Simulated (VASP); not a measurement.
# B6As: pressure against volume, fitted and tested on a withheld row

System: B6As, 12 B and 2 As in the cell, space group R-3m. From the study “B6As with r2SCAN: from relaxation to properties”.

Method: r2SCAN; plane waves and PAW (B, As) (VASP 6.6.1). Settings shared by all rows: PAW datasets (B, As), PAW release PBE 64, 6×6×6 k-mesh, ENCUT 420 eV, ISMEAR 0, SIGMA 0.05 eV. Semilocal functionals usually underestimate gaps. Spin-orbit coupling is left out; it would split some degenerate bands. No search among competing phases was made, and a listed structure need not be the one stable at ambient conditions. All values are for a static lattice at zero temperature.

Each row is one run; the cell is scaled evenly and the fractional positions agree within 0.0002.

Computed values, one withheld:

```
volume (Å³/atom)  pressure (GPa)
          8.6844           14.06
          8.8691            8.94
          9.0539               ?
          9.2387            0.02
          9.4235           -3.85
          9.6082           -7.38
           9.793          -10.60
```

Q: Fit the rows given and predict the pressure at volume = 9.0539 Å³/atom.

**Law.** The bulk modulus is B = −dP/d ln V, and it changes with volume, so the pressure is fitted as a parabola in u = ln(V/9.2387). In symbols, P = c0 + c1 u + c2 u², with pressure in GPa.

**Fit.** Least squares on 6 rows gives c0 = 0.026606, c1 = -203.708 and c2 = 369.847.

```csv
volume (Å³/atom),u,computed,fit,computed − fit
8.6844,-0.061873,14.06,14.046,0.014
8.8691,-0.040828,8.94,8.960,-0.020
9.2387,0,0.02,0.027,-0.007
9.4235,0.019805,-3.85,-3.863,0.013
9.6082,0.039216,-7.38,-7.393,0.013
9.793,0.058267,-10.60,-10.587,-0.013
```

At V = 9.2387, where u = 0, the slope gives B = −dP/d ln V = 204 GPa. The fit crosses zero pressure at u = 1.3e-4, V = 9.24 Å³/atom.

Shape and fractional positions are held, so this modulus can lie above that of a cell free to relax.

**Prediction.** At volume = 9.0539 Å³/atom, u = -0.020206, so the law predicts 4.294 GPa. The computed value is 4.27 GPa, 0.024 below the prediction (0.6 % of it). The row lies between fitted rows, so this is an interpolation. The miss is 1.7 times the rms residual of the fit, 0.014.

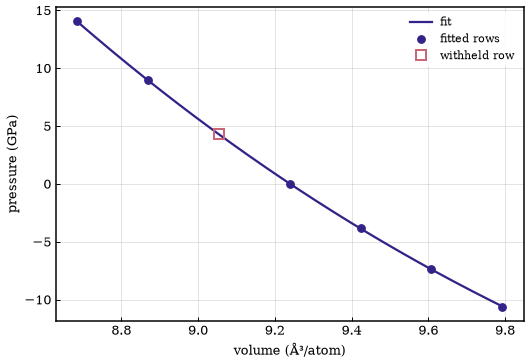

The rows, the fitted law and the withheld row.

Measured cost of this study's runs, whether or not they are used above (VASP, SCF, r2SCAN, B6As, 14 atoms, k-mesh 6×6×6, cutoff 420 eV): 7 runs, 43 to 47 s each, on 8 MPI ranks of AMD EPYC 9R45 (Zen 5), shared host.

[Lines on the potential files, build, host, timing and source positions are cut from VASP's logs without a mark.]

[Logs are printed without paths, hosts, clocks, repeated set-up lines and the standing remarks that a program may print on its own settings, such as how far it seeks lower states.]

[Hosts, paths, dates, database ids (printed as entryN), source tags and the programs' standing remarks are cut or masked in the printed files.]

[A measured line is paired with the nearest computed mode of its activity, which favours agreement.]

[In band tables of VASP the shares of atoms and orbitals are scaled to a sum of 1 inside the atoms' spheres.]
